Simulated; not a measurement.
# Zr on the Mg site in MgO: how the atoms around it move

Zr on the Mg site in MgO, a crystal with space group Fm3̄m: charge state −1, in a supercell of 54 atoms whose total spin moment was set to 1 μB. The atoms were relaxed with r²SCAN.

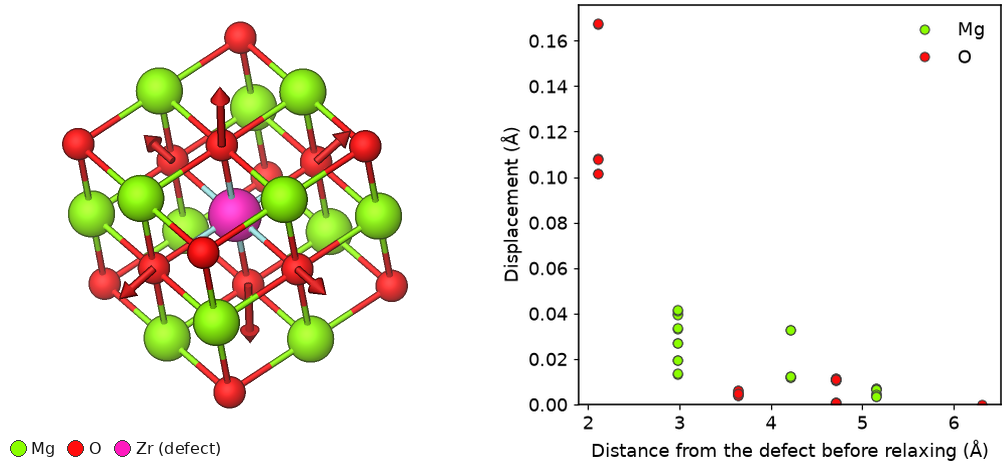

Left: the surroundings of the defect before relaxing, with arrows 9 times as long as the displacements. Right: how far each other atom moves.

The nearest neighbours of the Zr atom are six O. Their distance from it grows from 2.10 to 2.23 Å on average. They don't all do so alike: afterwards they lie between 2.20 and 2.27 Å away. The largest displacement of another atom is 0.17 Å; beyond 4.5 Å, half the shortest distance between a defect and its periodic image, no atom moves by more than 0.02 Å.

Run time: 11 min on 4 threads of Arm Neoverse V1, shared host (relaxation of atoms, r2SCAN, spin-polarised, Mg26ZrO27, 54 atoms, charge -1, k-mesh 1×1×1, cutoff 500 eV).
